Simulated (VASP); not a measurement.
# As (grey arsenic): structure and properties in VASP, part 3 of 4

What structure does As (grey arsenic) take at this level, and what are its properties? The start is a cell from a database of measured crystal structures.

VASP 6.6.1; r2SCAN; plane waves and PAW (As).

Still holding for the runs below: The k-mesh is coarse for a metal.

So far. Step 5 (Band structure (r2SCAN)): There is no gap at this level. Step 6 (Total and projected DOS (r2SCAN)): The finer mesh and the other smearing move the Fermi level by +0.11 eV from the 9×9×9 run, one measure of the sampling error in the zero of the bands above. Of the states within 0.3 eV of the Fermi level, the largest shares in the PAW spheres are As p 35 % and As s 13 %. The rest lies in smaller channels or between the spheres.

The database entry behind the starting cell differs from later determinations by our own check (old inner coordinate), so it need not match the best structure at ambient conditions.

### 7. Volume scan with r2SCAN

An equation of state needs energies on both sides of the minimum, all on one mesh and cutoff.

Contents of INCAR:

```
SYSTEM = As
PREC = Accurate
ENCUT = 400
EDIFF = 1E-06
NELM = 100
ISMEAR = 0
SIGMA = 0.05
LREAL = .FALSE.
ALGO = Normal
METAGGA = R2SCAN
LASPH = .TRUE.
NBANDS = 11
LORBIT = 11
LWAVE = .FALSE.
LCHARG = .FALSE.
KPAR = 2
ISIF = 2
```

Contents of POSCAR:

```
As
1.0
    1.8360167037      1.0600247381      3.6744904240
   -1.8360167037      1.0600247381      3.6744904240
    0.0000000000     -2.1200494763      3.6744904240
As
2
Direct
    0.7761951956      0.7761951956      0.7761951956
    0.2238048044      0.2238048044      0.2238048044
```

Contents of KPOINTS:

```
Automatic mesh
0
Gamma
9 9 9
0 0 0
```

The projector-augmented-wave data sets are As (PBE family, release 64).

Run with:

```
$ mpirun -np 2 vasp_std
```

Log:

```text
[... set-up lines as in an earlier step ...]
 entering main loop
       N       E                     dE             d eps       ncg     rms          rms(c)
DAV:   1     0.390143925278E+01    0.39014E+01   -0.38378E+03  1878   0.638E+02
DAV:   2    -0.295787348279E+02   -0.33480E+02   -0.31977E+02  2576   0.108E+02
DAV:   3    -0.309435603559E+02   -0.13648E+01   -0.13604E+01  2297   0.231E+01
DAV:   4    -0.309499295020E+02   -0.63691E-02   -0.63687E-02  2157   0.182E+00
DAV:   5    -0.309499465305E+02   -0.17029E-04   -0.17029E-04  2250   0.994E-02    0.392E+00
DAV:   6    -0.293417359401E+02    0.16082E+01   -0.24891E-01  2017   0.381E+00    0.258E+00
DAV:   7    -0.293552375297E+02   -0.13502E-01   -0.54952E-02  2059   0.165E+00    0.440E-01
DAV:   8    -0.293538662596E+02    0.13713E-02   -0.26313E-03  2116   0.350E-01    0.829E-02
DAV:   9    -0.293539473705E+02   -0.81111E-04   -0.24826E-04  2201   0.108E-01    0.205E-02
DAV:  10    -0.293539472675E+02    0.10300E-06   -0.13660E-05  2125   0.250E-02    0.130E-02
DAV:  11    -0.293539494621E+02   -0.21946E-05   -0.70231E-06  2047   0.205E-02    0.841E-04
DAV:  12    -0.293539497501E+02   -0.28802E-06   -0.33969E-07  1070   0.423E-03
   1 F= -.29353950E+02 E0= -.29353926E+02  d E =-.466439E-04
```

It took 55 s on 2 MPI ranks of AMD EPYC 7R43, shared host; peak memory 0.26 GiB; 1.8 min of CPU time.

From OUTCAR (step 7):

```text
   ENCUT  =  400.0 eV  29.40 Ry    5.42 a.u.   6.92  6.92  6.92*2*pi/ulx,y,z

   NELECT =      10.0000    total number of electrons

 E-fermi :   5.6150

 k-point     1 :       0.0000    0.0000    0.0000
  band No.  band energies     occupation
      1     -10.5959      2.00000
      2      -0.7259      2.00000
      3       2.3864      2.00000
      4       3.3200      2.00000
      5       3.3200      2.00000
      6       7.0139      0.00000
      7       8.3576      0.00000
      8       8.3576      0.00000
      9      13.1669      0.00000
     10      13.1669      0.00000
    ...

  Total        1.5325304      1.5325304      1.0213111     -0.0000000     -0.0000000      0.0000000
  in kB       57.2240621     57.2240621     38.1353403     -0.0000000     -0.0000000      0.0000000
  external PRESSURE =      50.8611548 kB  Pullay stress =       0.0000000 kB

 POSITION                                       TOTAL-FORCE (eV/Angst)
 -----------------------------------------------------------------------------------
      0.00000     -0.00000      8.55637         0.000000      0.000000     -0.481250
      0.00000     -0.00000      2.46711         0.000000     -0.000000      0.481250
 -----------------------------------------------------------------------------------
    total drift:                               -0.000000     -0.000000      0.000000

  FREE ENERGIE OF THE ION-ELECTRON SYSTEM (eV)
  ---------------------------------------------------
  free  energy   TOTEN  =       -29.3539497501 eV

  energy  without entropy=      -29.3539031061  energy(sigma->0) =      -29.35392643

[... 3 parts as in an earlier step ...]

[... 13 further parts left out ...]
```

The scan keeps the cell's shape and the fractional positions fixed.

Numbers from this step:

```
bands                : 11
irreducible k-points : 85
free energy (TOTEN)  : -29.35 eV
Fermi energy         : 5.615 eV
pressure             : 5.086 GPa
```

Force by atom:

```tsv
atom	x (eV/Å)	y (eV/Å)	z (eV/Å)	size
As1	0.000	0.000	-0.481	0.481
As2	0.000	0.000	0.481	0.481
```

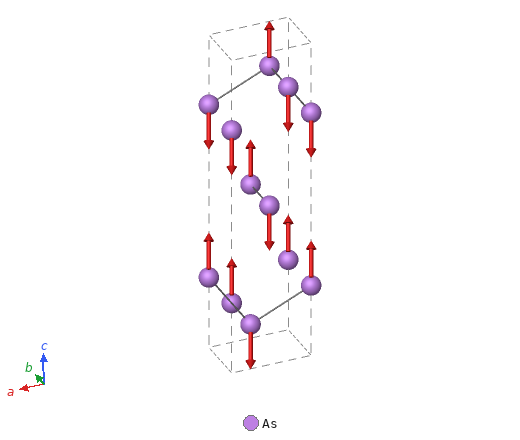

Force as arrows, the longest 0.481 eV/Å. Bonds to atoms that aren't drawn are left out. Some periodic images of atoms are drawn too.

The pressure here is 5.09 GPa.

### 8. Volume scan with r2SCAN (run 2)

INCAR is that of step 7.

Contents of POSCAR:

```
As
1.0
    1.8489468248      1.0674899470      3.7003679697
   -1.8489468248      1.0674899470      3.7003679697
    0.0000000000     -2.1349798941      3.7003679697
As
2
Direct
    0.7761951956      0.7761951956      0.7761951956
    0.2238048044      0.2238048044      0.2238048044
```

KPOINTS is that of step 7.

Run with:

```
$ mpirun -np 2 vasp_std
```

Log:

```text
[... set-up lines as in an earlier step ...]
 entering main loop
       N       E                     dE             d eps       ncg     rms          rms(c)
DAV:   1     0.385902664847E+01    0.38590E+01   -0.37882E+03  1870   0.633E+02
DAV:   2    -0.296243603474E+02   -0.33483E+02   -0.32242E+02  2551   0.109E+02
DAV:   3    -0.309824728052E+02   -0.13581E+01   -0.13505E+01  2311   0.229E+01
DAV:   4    -0.309883005633E+02   -0.58278E-02   -0.58272E-02  2150   0.178E+00
DAV:   5    -0.309883171646E+02   -0.16601E-04   -0.16601E-04  2270   0.983E-02    0.379E+00
DAV:   6    -0.293655391595E+02    0.16228E+01   -0.24876E-01  2008   0.380E+00    0.250E+00
DAV:   7    -0.293789392558E+02   -0.13400E-01   -0.51486E-02  2077   0.160E+00    0.444E-01
DAV:   8    -0.293776880883E+02    0.12512E-02   -0.25306E-03  2122   0.344E-01    0.774E-02
DAV:   9    -0.293777607855E+02   -0.72697E-04   -0.26080E-04  2149   0.108E-01    0.194E-02
DAV:  10    -0.293777612103E+02   -0.42485E-06   -0.15203E-05  2149   0.264E-02    0.128E-02
DAV:  11    -0.293777632777E+02   -0.20674E-05   -0.70733E-06  2083   0.206E-02    0.877E-04
DAV:  12    -0.293777636000E+02   -0.32225E-06   -0.35793E-07  1091   0.430E-03
   1 F= -.29377764E+02 E0= -.29377748E+02  d E =-.302629E-04
```

The job ended after 53 s (2 MPI ranks; peak memory 0.28 GiB).

Parts of OUTCAR (step 8):

```text
   ENCUT  =  400.0 eV  29.40 Ry    5.42 a.u.   6.97  6.97  6.97*2*pi/ulx,y,z

   NELECT =      10.0000    total number of electrons

 E-fermi :   5.3544

 k-point     1 :       0.0000    0.0000    0.0000
  band No.  band energies     occupation
      1     -10.6308      2.00000
      2      -1.0521      2.00000
      3       2.2373      2.00000
      4       3.1271      2.00000
      5       3.1271      2.00000
      6       6.7618      0.00000
      7       8.0864      0.00000
      8       8.0864      0.00000
      9      12.9319      0.00000
     10      12.9319      0.00000
    ...

  Total        0.9852455      0.9852455      0.6640947      0.0000000     -0.0000000      0.0000000
  in kB       36.0222348     36.0222348     24.2804220      0.0000000     -0.0000000      0.0000000
  external PRESSURE =      32.1082972 kB  Pullay stress =       0.0000000 kB

 POSITION                                       TOTAL-FORCE (eV/Angst)
 -----------------------------------------------------------------------------------
      0.00000     -0.00000      8.61662         0.000000      0.000000     -0.310116
      0.00000     -0.00000      2.48448         0.000000     -0.000000      0.310116
 -----------------------------------------------------------------------------------
    total drift:                               -0.000000     -0.000000      0.000000

  FREE ENERGIE OF THE ION-ELECTRON SYSTEM (eV)
  ---------------------------------------------------
  free  energy   TOTEN  =       -29.3777636000 eV

  energy  without entropy=      -29.3777333370  energy(sigma->0) =      -29.37774847

[... 3 parts as in an earlier step ...]

[... 13 further parts left out ...]
```

This step gave:

```
free energy (TOTEN) : -29.38 eV
Fermi energy        : 5.354 eV
pressure            : 3.211 GPa
```

Force by atom:

```tsv
atom	x (eV/Å)	y (eV/Å)	z (eV/Å)	size
As1	0.000	0.000	-0.310	0.310
As2	0.000	0.000	0.310	0.310
```

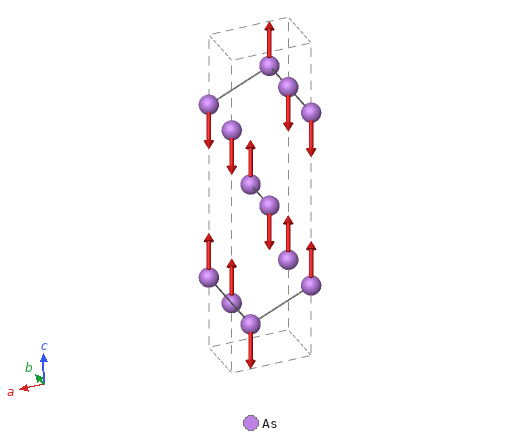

Force as arrows, the longest 0.310 eV/Å. Bonds to atoms that aren't drawn are left out. Some periodic images of atoms are drawn too.

The pressure falls from 5.09 to 3.21 GPa.

### 9. Volume scan with r2SCAN (run 3)

INCAR is that of step 8.

Contents of POSCAR:

```
As
1.0
    1.8616985852      1.0748521793      3.7258885552
   -1.8616985852      1.0748521793      3.7258885552
    0.0000000000     -2.1497043586      3.7258885552
As
2
Direct
    0.7761951956      0.7761951956      0.7761951956
    0.2238048044      0.2238048044      0.2238048044
```

KPOINTS is that of step 8.

Run with:

```
$ mpirun -np 2 vasp_std
```

Log:

```text
[... set-up lines as in an earlier step ...]
 entering main loop
       N       E                     dE             d eps       ncg     rms          rms(c)
DAV:   1     0.420792482958E+01    0.42079E+01   -0.37670E+03  1878   0.633E+02
DAV:   2    -0.296496801213E+02   -0.33858E+02   -0.32562E+02  2530   0.108E+02
DAV:   3    -0.310097413766E+02   -0.13601E+01   -0.13563E+01  2294   0.230E+01
DAV:   4    -0.310161526501E+02   -0.64113E-02   -0.64096E-02  2138   0.185E+00
[...]
DAV:  10    -0.293914286426E+02   -0.10179E-05   -0.16813E-05  2131   0.279E-02    0.127E-02
DAV:  11    -0.293914306126E+02   -0.19701E-05   -0.71089E-06  2089   0.207E-02    0.994E-04
DAV:  12    -0.293914309618E+02   -0.34911E-06   -0.36693E-07  1088   0.431E-03
   1 F= -.29391431E+02 E0= -.29391413E+02  d E =-.368117E-04
```

Elapsed: 56 s, on 2 MPI ranks; peak memory 0.27 GiB; 1.8 min of CPU time.

OUTCAR, selected parts (step 9):

```text
  Total        0.4728857      0.4728857      0.3290357      0.0000000     -0.0000000      0.0000000
  in kB       16.9366520     16.9366520     11.7845884      0.0000000     -0.0000000      0.0000000
  external PRESSURE =      15.2192974 kB  Pullay stress =       0.0000000 kB

 POSITION                                       TOTAL-FORCE (eV/Angst)
 -----------------------------------------------------------------------------------
      0.00000      0.00000      8.67605         0.000000      0.000000     -0.150138
      0.00000      0.00000      2.50162         0.000000     -0.000000      0.150138
 -----------------------------------------------------------------------------------
    total drift:                               -0.000000     -0.000000      0.000000

  FREE ENERGIE OF THE ION-ELECTRON SYSTEM (eV)
  ---------------------------------------------------
  free  energy   TOTEN  =       -29.3914309618 eV

  energy  without entropy=      -29.3913941500  energy(sigma->0) =      -29.39141256

[... 1 part as in an earlier step ...]

[... 2 further parts left out ...]
[key lines of the parts left out:]
E-fermi :   5.1148
```

The pressure falls from 3.21 to 1.52 GPa.

The run ends at a pressure of 1.52 GPa, with forces up to 0.15 eV/Å.

### 10. Volume scan with r2SCAN (run 4)

INCAR is that of step 9.

Contents of POSCAR:

```
As
1.0
    1.8742780113      1.0821149143      3.7510642416
   -1.8742780113      1.0821149143      3.7510642416
    0.0000000000     -2.1642298287      3.7510642416
As
2
Direct
    0.7761951956      0.7761951956      0.7761951956
    0.2238048044      0.2238048044      0.2238048044
```

KPOINTS is that of step 9.

Run with:

```
$ mpirun -np 2 vasp_std
```

Log:

```text
[... set-up lines as in an earlier step ...]
 entering main loop
       N       E                     dE             d eps       ncg     rms          rms(c)
[... 12 cycles as in an earlier step ...]
   1 F= -.29395965E+02 E0= -.29395944E+02  d E =-.429457E-04
```

Wall time 55 s (2 MPI ranks); peak memory 0.27 GiB; 1.8 min of CPU time.

From OUTCAR (step 10):

```text
[... 6 parts as in an earlier step ...]

[... 1 further part left out ...]
[key lines of the parts left out:]
E-fermi :   4.8852
```

The pressure falls from 1.52 to 0.00 GPa.

The run ends at a pressure of 0.00 GPa, with forces up to 0.0012 eV/Å.

### 11. Volume scan with r2SCAN (run 5)

INCAR is that of step 10.

Contents of POSCAR:

```
As
1.0
    1.8866908102      1.0892814471      3.7759064506
   -1.8866908102      1.0892814471      3.7759064506
    0.0000000000     -2.1785628943      3.7759064506
As
2
Direct
    0.7761951956      0.7761951956      0.7761951956
    0.2238048044      0.2238048044      0.2238048044
```

KPOINTS is that of step 10.

Run with:

```
$ mpirun -np 2 vasp_std
```

Log:

```text
[... set-up lines as in an earlier step ...]
 entering main loop
       N       E                     dE             d eps       ncg     rms          rms(c)
DAV:   1     0.394181973112E+01    0.39418E+01   -0.37845E+03  1878   0.631E+02
DAV:   2    -0.296965394677E+02   -0.33638E+02   -0.32040E+02  2617   0.108E+02
DAV:   3    -0.310377577958E+02   -0.13412E+01   -0.13380E+01  2334   0.229E+01
DAV:   4    -0.310442492068E+02   -0.64914E-02   -0.64908E-02  2135   0.183E+00
[...]
DAV:  10    -0.293922646170E+02   -0.21478E-05   -0.20902E-05  2122   0.311E-02    0.122E-02
DAV:  11    -0.293922664823E+02   -0.18653E-05   -0.70558E-06  2127   0.207E-02    0.137E-03
DAV:  12    -0.293922668475E+02   -0.36518E-06   -0.36706E-07  1100   0.427E-03
   1 F= -.29392267E+02 E0= -.29392243E+02  d E =-.472881E-04
```

Wall time 56 s (2 MPI ranks); peak memory 0.26 GiB.

Parts of OUTCAR (step 11):

```text
  Total       -0.4564091     -0.4564091     -0.2791595      0.0000000      0.0000000      0.0000000
  in kB      -15.7054911    -15.7054911     -9.6061563      0.0000000      0.0000000      0.0000000
  external PRESSURE =     -13.6723795 kB  Pullay stress =       0.0000000 kB

 POSITION                                       TOTAL-FORCE (eV/Angst)
 -----------------------------------------------------------------------------------
      0.00000     -0.00000      8.79252         0.000000     -0.000000      0.137645
      0.00000     -0.00000      2.53520         0.000000      0.000000     -0.137645
 -----------------------------------------------------------------------------------
    total drift:                               -0.000000     -0.000000      0.000000

  FREE ENERGIE OF THE ION-ELECTRON SYSTEM (eV)
  ---------------------------------------------------
  free  energy   TOTEN  =       -29.3922668475 eV

  energy  without entropy=      -29.3922195594  energy(sigma->0) =      -29.39224320

[... 1 part as in an earlier step ...]

[... 2 further parts left out ...]
[key lines of the parts left out:]
E-fermi :   4.6647
```

The pressure falls from 0.00 to -1.37 GPa.

The run ends at a pressure of -1.37 GPa, with forces up to 0.14 eV/Å.

### 12. Volume scan with r2SCAN (run 6)

INCAR is that of step 11.

Contents of POSCAR:

```
As
1.0
    1.8989423925      1.0963549014      3.8004260107
   -1.8989423925      1.0963549014      3.8004260107
    0.0000000000     -2.1927098030      3.8004260107
As
2
Direct
    0.7761951956      0.7761951956      0.7761951956
    0.2238048044      0.2238048044      0.2238048044
```

KPOINTS is that of step 11.

Run with:

```
$ mpirun -np 2 vasp_std
```

Log:

```text
[... set-up lines as in an earlier step ...]
 entering main loop
       N       E                     dE             d eps       ncg     rms          rms(c)
DAV:   1     0.448679256391E+01    0.44868E+01   -0.37181E+03  1870   0.631E+02
DAV:   2    -0.296082717317E+02   -0.34095E+02   -0.32638E+02  2614   0.107E+02
DAV:   3    -0.310389563098E+02   -0.14307E+01   -0.14265E+01  2337   0.234E+01
DAV:   4    -0.310462466077E+02   -0.72903E-02   -0.72895E-02  2142   0.195E+00
[...]
DAV:  10    -0.293811711439E+02   -0.27280E-05   -0.23122E-05  2125   0.327E-02    0.119E-02
DAV:  11    -0.293811729724E+02   -0.18285E-05   -0.69970E-06  2121   0.208E-02    0.150E-03
DAV:  12    -0.293811733355E+02   -0.36305E-06   -0.35332E-07  1133   0.417E-03
   1 F= -.29381173E+02 E0= -.29381148E+02  d E =-.502019E-04
```

Wall time 64 s (2 MPI ranks); peak memory 0.29 GiB; 2.1 min of CPU time.

(Continued in part 4 of 4.)

[Lines on the potential files, build, host, timing and source positions are cut from VASP's logs without a mark.]

[Logs are printed without paths, hosts, clocks, repeated set-up lines and the standing remarks that a program may print on its own settings, such as how far it seeks lower states.]

[Hosts, paths, dates, database ids (printed as entryN), source tags and the programs' standing remarks are cut or masked in the printed files.]

[A measured line is paired with the nearest computed mode of its activity, which favours agreement.]

[In band tables of VASP the shares of atoms and orbitals are scaled to a sum of 1 inside the atoms' spheres.]
